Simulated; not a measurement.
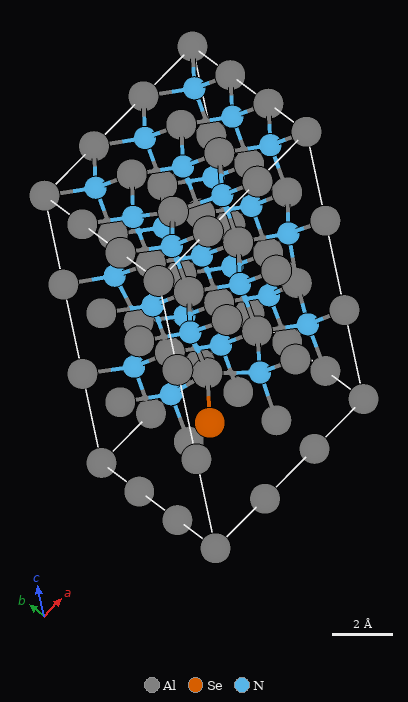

Fig. 1: The input geometry (ball-and-stick view of the cell of the calculation, seen slightly off an axis).

# Al₂₇SeN₂₆: single-point calculation (part 1 of 2)

The run: single-point calculation of Al₂₇SeN₂₆ (defect cell, 54 atoms in the cell). Method and program: DFT PBE, scalar-relativistic, plane waves, PAW, spin-polarised.

The structure derives from a Materials Project entry.

### Input file
```yaml
crystal:
  lattice:
    - [0.0, 6.551981, 6.551981]
    - [6.551981, 0.0, 6.551981]
    - [6.551981, 6.551981, 0.0]
  atoms:
    - { symbol: Al, position: [-5.35007e-05, -8.86141e-05, -0.0001541495] }
    - { symbol: Al, position: [-0.0008660653, -0.0008248024, 0.3334133634] }
    - { symbol: Al, position: [-0.0008441641, -0.0008314098, 0.6678098353] }
    - { symbol: Al, position: [-0.0007684715, 0.3334844967, -0.0009533575] }
    - { symbol: Al, position: [-0.0470101273, 0.3489067498, 0.3487753845] }
    - { symbol: Al, position: [-0.0008203175, 0.333512561, 0.6677824962] }
    - { symbol: Al, position: [-0.0007900165, 0.6678543203, -0.0009396576] }
    - { symbol: Al, position: [-0.0008248538, 0.6678486294, 0.3334244208] }
    - { symbol: Al, position: [-0.0008729432, 0.6668737852, 0.6667691393] }
    - { symbol: Al, position: [0.3335312163, -0.0008647248, -0.0009111598] }
    - { symbol: Al, position: [0.3489014915, -0.0471447672, 0.3488790158] }
    - { symbol: Al, position: [0.333525743, -0.0008615698, 0.6678085663] }
    - { symbol: Al, position: [0.3490136635, 0.3489168076, -0.0472088391] }
    - { symbol: Al, position: [0.3488964997, 0.3489110846, 0.3488461505] }
    - { symbol: Al, position: [0.3334740108, 0.3334589275, 0.6662853644] }
    - { symbol: Al, position: [0.333552268, 0.6678668643, -0.0009404167] }
    - { symbol: Al, position: [0.3334511971, 0.6664082911, 0.3333232069] }
    - { symbol: Al, position: [0.3334701607, 0.6663837246, 0.6663213981] }
    - { symbol: Al, position: [0.6678948746, -0.0008836296, -0.0008522646] }
    - { symbol: Al, position: [0.6678780402, -0.0008637839, 0.3334293824] }
    - { symbol: Al, position: [0.6668759696, -0.0008994958, 0.666821542] }
    - { symbol: Al, position: [0.6679024074, 0.3334535618, -0.0008976175] }
    - { symbol: Al, position: [0.6663991914, 0.3334190577, 0.3333767946] }
    - { symbol: Al, position: [0.6664917349, 0.3333966861, 0.6663370963] }
    - { symbol: Al, position: [0.6668834678, 0.6668351114, -0.0009484123] }
    - { symbol: Al, position: [0.6664193275, 0.6663585775, 0.3334089438] }
    - { symbol: Al, position: [0.6668921202, 0.6668303652, 0.6668154263] }
    - { symbol: Se, position: [0.2499882158, 0.2498509158, 0.2498049146] }
    - { symbol: "N", position: [0.2490676545, 0.2490116896, 0.5890695965] }
    - { symbol: "N", position: [0.2491023506, 0.2490325594, 0.9123371924] }
    - { symbol: "N", position: [0.2490514916, 0.5891167397, 0.2489465873] }
    - { symbol: "N", position: [0.2495478489, 0.5833936749, 0.5832964866] }
    - { symbol: "N", position: [0.2490831564, 0.5890933197, 0.9123897021] }
    - { symbol: "N", position: [0.2490180996, 0.9124642946, 0.2489604788] }
    - { symbol: "N", position: [0.2490499028, 0.9124548552, 0.5891080354] }
    - { symbol: "N", position: [0.2498126176, 0.9165990657, 0.9165754397] }
    - { symbol: "N", position: [0.5891503883, 0.2489999487, 0.2489872845] }
    - { symbol: "N", position: [0.5834272771, 0.2495170449, 0.5833153419] }
    - { symbol: "N", position: [0.5892305795, 0.2489728047, 0.9123844259] }
    - { symbol: "N", position: [0.5833987731, 0.5833603326, 0.2494778508] }
    - { symbol: "N", position: [0.5834087878, 0.5833459463, 0.5833576337] }
    - { symbol: "N", position: [0.5830762381, 0.5829678487, 0.9167608166] }
    - { symbol: "N", position: [0.5891527452, 0.9124206271, 0.2490204096] }
    - { symbol: "N", position: [0.583046305, 0.9167993471, 0.5829786065] }
    - { symbol: "N", position: [0.5830707499, 0.9167868251, 0.9167726703] }
    - { symbol: "N", position: [0.912454701, 0.2490442353, 0.2489340421] }
    - { symbol: "N", position: [0.9125323335, 0.2490456213, 0.5890050541] }
    - { symbol: "N", position: [0.916677874, 0.2497623887, 0.9165436865] }
    - { symbol: "N", position: [0.9124818579, 0.5891233869, 0.248947664] }
    - { symbol: "N", position: [0.9168497621, 0.5830372134, 0.5829310328] }
    - { symbol: "N", position: [0.916849845, 0.583017768, 0.9167239877] }
    - { symbol: "N", position: [0.916638267, 0.9166167525, 0.2497143765] }
    - { symbol: "N", position: [0.9168299612, 0.9168399431, 0.582949977] }
    - { symbol: "N", position: [0.916679373, 0.916598886, 0.9165744704] }
magnetization:
  spin_polarized: true
basis:
  ecutwfc: 420
  fft_grid_basis: typed
kpoints:
  mp_grid: { grid: [2, 2, 2] }
hamiltonian:
  xc: pbe
  pseudopotentials: { kind: paw }
scf:
  occupations: { method: gaussian, width: 0.05 }
  n_extra_bands: 20
output:
  forces: true
  stress: false
  eigenvalues: true
  bader: false
  write_density: false
  volumetric_format: npy
  populations: true
  band_densities:
    - { e_range: [-0.25, 0.25] }
    - { e_range: [-1.2, 0.0] }
    - { e_range: [0.0, 1.2] }
    - { e_range: [-0.86, 0.14] }
  dos:
    e_range: [-30, 8]
    de: 0.02
    method: { smearing: { sigma: 0.03, scheme: gaussian } }
    projected: { site_lists: { Al: [Al], "N": ["N"], Se: [Se] } }
checkpoint:
  read: start.run
  write: ck
  compress: false
  write_wavefunctions: false
  write_every: 100000
```

Machine: 4 threads of Intel Xeon (Granite Rapids), 32 GiB of memory available, shared host.

Command:
```bash
dft run input.yaml --threads 4 --pin off --max-ram 10240MiB --backend cpu --events-out ev --progress --plain --runs-dir out
```

### Log
```
Warning: checkpoint.read: spin seed differs: saved 05cf70416663…, current fabeab18c3a5…; the loaded state replaces the seed-built initial guess (but the starting_ns of a DFT+U solve that opens without the state's occupation matrices), so the run may converge into the producing seed's basin, or, where the symmetry group that follows from this deck's starting moments and starting_ns does not hold the saved magnetisation, lose that magnetisation at its first build. Where atoms have moved since the state was saved, this difference can also decide whether moments are moved with them. A self-consistent run of this deck without the state starts from its starting moments and, under a DFT+U term, its starting_ns
scf.n_extra_bands = 20 over 114 filled bands (N_el = 227.0): the run solves 134 bands
Engine: dft, x86_64-unknown-linux-gnu
Pseudopotentials: kind: paw
Pseudopotential: Al, paw, valence charge 3, recommended cutoff 420 eV (normal), Al.paw
Pseudopotential: Se, paw, valence charge 16, recommended cutoff 420 eV (normal), Se.paw
Pseudopotential: N, paw, valence charge 5, recommended cutoff 420 eV (normal), N.paw
Functional definition: PBE
  parameter kappa = 0.804
  parameter beta = 0.06672455060314922
  exchange = pbe_x(kappa = kappa, mu = beta*pi^2/3)
  correlation = pbe_c(beta = beta)
Crystal: 54 atoms, lattice volume = 562.533 Å³
Basis set: ecut = 420 eV, 10969 PW (Γ), exchange–correlation on 128×128×128 points (8 copies of the dense FFT grid, shifted against one another)
Bands: 134, of which v1, the nominal top of the filled ones, is band 114 counted from 1 (113 counted from 0)
Symmetry: 1 space group operations
Space group: P1 (ITA 1), of the structure as read, at distance tolerance 8.3e-5 Å
k-points: 8
Non-local potential: Al, projectors of the file, l = 0: 2, l = 1: 2, l = 2: 1
Non-local potential: Se, projectors of the file, l = 0: 2, l = 1: 2, l = 2: 3, l = 3: 1
Non-local potential: N, projectors of the file, l = 0: 2, l = 1: 2, l = 2: 1
PAW form: soft (Blöchl's): semilocal exchange-correlation on the pseudo side does not see the compensation charge
PAW one-centre angular grid: Al, 110 points (default); XC on 64 Gauss nodes
PAW one-centre angular grid: Se, 590 points (default); XC on 64 Gauss nodes
PAW one-centre angular grid: N, 110 points (default); XC on 64 Gauss nodes
Initial density: read from a saved state, or passed on in memory by an earlier SCF of this step, an earlier step, the calling program or the single point that the run made first
Stability of the state it starts from, as read at its close in the collinear treatment: not read negative (Ritz values of 1 − χ₀K, real part plus size of imaginary part, from 0.86 to 0.92, by its mixing steps under no symmetry); its run was given moments
Initial wavefunctions: pseudopotential atomic-orbital guess
Functional: x = pbe(κ = 0.804, μ = 0.2195149727645171), c = pbe(β = 0.06672455060314922)
iter 1 solved again at ethr=1.44e-8 eV; its pass at ethr=3.10e-3 eV (dr2=3.27e-5 eV) is discarded
SCF iter   1: F=—  HF=-30032.963683 eV  |F-HF|=—  |Δ(HF+E_count)|=         —  Δρ=2.90e-7 (↑2.74e-7 ↓2.90e-7)  dr2=1.05e-9  dr2_m=1.20e-10  M=0.000 μB ∫|m|=0.000 μB  β_m=0.30  ethr=1.44e-8  ⟨swp⟩=4.0  Hψ=15944  notcnv=0
eigensolver tolerance schedule: the retry pair's looser diagonalisation over-reported the residual by 30991.68 of it (diagonalisation noise at 0.17 of the residual, at the tolerance the schedule requests for it); recorded, not acted on — ethr = c·dr2/N_el stays at c = 1.0e-1
preconditioner: auto → Resta (q_TF=auto, 2.345 Å⁻¹)  ε∞=5.4  [insulator: Δε(μ)=0.199 eV  Ē_g=11.028 eV  σ=0.050 eV  W_gap=0.99  n_scr=112 (ndim 8)  ℏωp=23.1 eV  f_vac=0.000  D(μ)=0.21/eV (n_scr^D=0)  ε∞_Penn≈5.4]
spin=Collinear: Resta preconditioning applied to the charge; magnetization (m = ρ↑ − ρ↓) channel mixes plain (no charge-response kernel on spin).
SCF iter   2: F=-30032.963683 eV  HF=-30032.963683 eV  |F-HF|=1.82e-11  |Δ(HF+E_count)|=   6.11e-9  Δρ=1.75e-7 (↑1.75e-7 ↓1.68e-7)  dr2=2.91e-10  dr2_m=7.40e-11  M=0.000 μB ∫|m|=0.000 μB  ethr=1.00e-12  ⟨swp⟩=7.4  Hψ=8054  notcnv=0
SCF 1 converged in 2 iterations: F = -30032.963683 eV  dr2 = 2.91e-10
  greatest PAW one-centre occupation: 1.000 electrons in one spin orbital (limit 2), on the Se atom at site 27 (counted from 0), in its partial waves of l = 2
SCF converged after 2 iterations
Magnetization: 0.0000 μB (113.5000 up, 113.5000 down)
Absolute magnetization: 0.0000 μB (∫|ρ↑−ρ↓|, with the PAW one-centre terms)
Spin contamination: 0.0000 ħ² per cell (⟨S²⟩ above its minimum at these occupations)
Per-site moments (μB) at R_I (Å): [(-3.833744782474143e-8, 0.7797350360203085), (5.7464298132412505e-8, 0.7763130141193104), (5.743510020091257e-8, 0.7763491989117866), (5.7112201216658266e-8, 0.7763931238785453), (-1.4272977706265184e-7, 0.761021198465952), (5.6951526172051225e-8, 0.7763388052405898), (5.7254461037498766e-8, 0.7762867362226064), (5.7183031106521404e-8, 0.7763599571583846), (-1.9394787323915703e-8, 0.7800577377516925), (5.774160512287988e-8, 0.7763603201928497), (-1.3703937770560566e-7, 0.7610103857599386), (5.785131311990037e-8, 0.7763560969577367), (-1.3973872131361577e-7, 0.7609510033174354), (-1.3950329433439994e-7, 0.7610120995971484), (8.356669375072666e-8, 0.7680404445062254), (5.7501893800610833e-8, 0.7762483284462105), (8.401182127965194e-8, 0.7680531386503107), (8.378569385037786e-8, 0.7680897376236946), (5.779541340325074e-8, 0.7764108292815757), (5.7760731294448644e-8, 0.7763353988270894), (-1.9812608316118537e-8, 0.7800545771476768), (5.7582563725342645e-8, 0.776382642945928), (8.36559761181458e-8, 0.7680530990515465), (8.335938144932293e-8, 0.767999876463993), (-1.950297532234985e-8, 0.7800569088343076), (8.377816449557704e-8, 0.7680716945858983), (-1.9564647634778346e-8, 0.7800373186679943), (5.736297684880211e-7, 0.9268642072753175), (-4.316671087215893e-7, 0.7610507263842939), (-4.310107546232514e-7, 0.7611593694593499), (-4.318474525852751e-7, 0.7610120995971484), (-1.9896631613426202e-7, 0.7799990385602108), (-4.302384966239388e-7, 0.7609510033174354), (-4.352483646637515e-7, 0.7610103857599386), (-4.348562091228791e-7, 0.7611230444699463), (1.273720320288299e-7, 0.7762483284462105), (-4.3420637079533385e-7, 0.761156542011953), (-1.9552048359568452e-7, 0.7800107002666089), (-4.3202400304113207e-7, 0.7610798799287887), (-1.9728392831825472e-7, 0.7800191636323851), (-1.9665050455592295e-7, 0.7800112406676056), (2.7413288524117147e-7, 0.7787034743886039), (-4.3535816294230854e-7, 0.7611760677072177), (2.7688818288347094e-7, 0.7787230971139649), (2.7633695132920317e-7, 0.7787484086199984), (-4.274133971386538e-7, 0.7610788158032031), (-4.27283651315177e-7, 0.7610925088835307), (1.281609355657862e-7, 0.7763388052405898), (-4.288914228006444e-7, 0.761021198465952), (2.7530862308204825e-7, 0.7786792448224091), (2.755244296633877e-7, 0.778762112324662), (1.273528891409501e-7, 0.7763130141193104), (2.761608570929444e-7, 0.7787045568324715), (1.275413315455062e-7, 0.7762867362226064)]
Free energy (F): -30032.963683 eV
Harris-Foulkes:  -30032.963683 eV  (|F-HF|=1.82e-11)
Internal energy: -30032.963422 eV  (E = F + TS)
E sigma→0 (E₀):  -30032.963553 eV
Entropy (-TS):   -0.000261 eV (-0.005 meV/atom)
Fermi energy:    11.287024 eV
--- Per-component energies (eV) ---
  E_band       = 105.330979
  E_kinetic    = 4321.836209
  E_local      = -8587.327378  (includes V_loc(G=0)·N_el)
  E_nonlocal   = 861.505725
  E_hartree    = 3423.914715
  E_xc         = -2803.733380
  E_vxc        = -2949.851737  (∫ρ·V_xc dr)
  E_paw        = -17854.446042  (= ΣΔE_a)
  E_vpaw       = -388.663642  (= ΣTr[D̂ρ^β])
  E_aug_tail   = 0.002075  (compensation charges beyond the density's cutoff)
  E_ewald      = -9394.715345
  E_smearing   = -0.000261  (= −TS)
  E_closure    = -0.000000  (closes the sum)
  Σ components = -30032.963683   (vs F -30032.963683, Δ=0.00e0)
```

Cost: the run behind this (54 atoms in its input, 2 SCF iterations) took 13 s of wall time on 4 threads of Intel Xeon 6975P-C (Granite Rapids). The machine was shared with other jobs. The program was a development build.
